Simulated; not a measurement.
# Band structure of Cu₂O by PBEsol, LDA and r²SCAN

Cuprite (Cu₂O), cubic, space group Pn3̄m (No. 224), a = 4.260 Å. The same cell and path were run with PBEsol, LDA and r²SCAN. Each set has its zero at its own valence-band top.

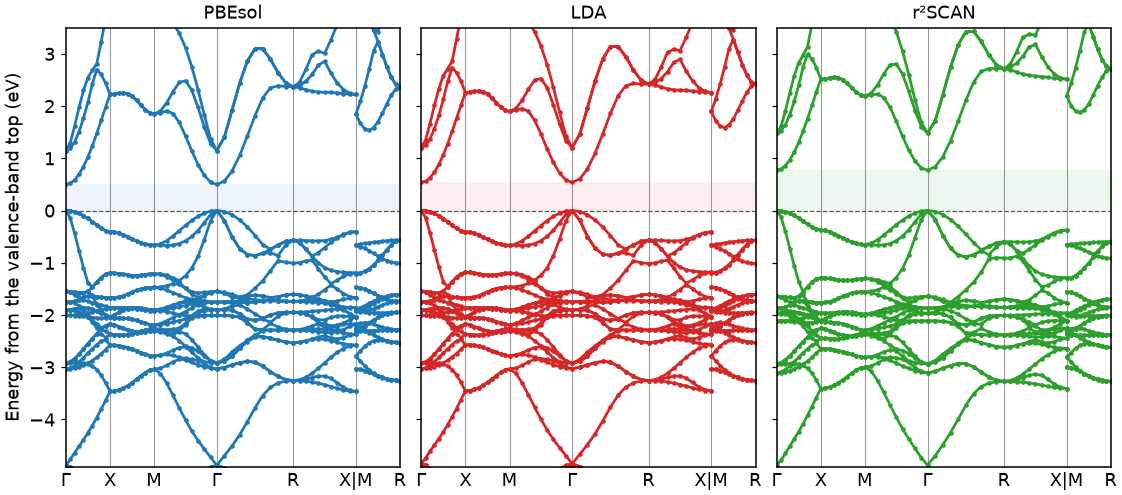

| functional | gap on the path (eV) | smallest vertical gap (eV) | valence top | conduction bottom |
| --- | --- | --- | --- | --- |
| PBEsol | 0.50 | 0.50 | Γ | Γ |
| LDA | 0.54 | 0.54 | Γ | Γ |
| r²SCAN | 0.77 | 0.77 | Γ | Γ |

r²SCAN gives the widest gap on this path, 0.77 eV, and PBEsol the narrowest, 0.50 eV: 0.27 eV apart. Both band edges stay at the same points.

Values given without a source come from calculations.

Measured cost of the runs behind these results (SCF, optical response and bands, Cu2O, 6 atoms, k-mesh 5×5×5, dense mesh 6×6×6), all on 4 threads of Arm Neoverse V1, shared host:

| level | cutoff | wall time |
| --- | --- | --- |
| PBEsol | 420 eV | 26 s |
| LDA | 420 eV | 27 s |
| r2SCAN | 500 eV | 38 s |
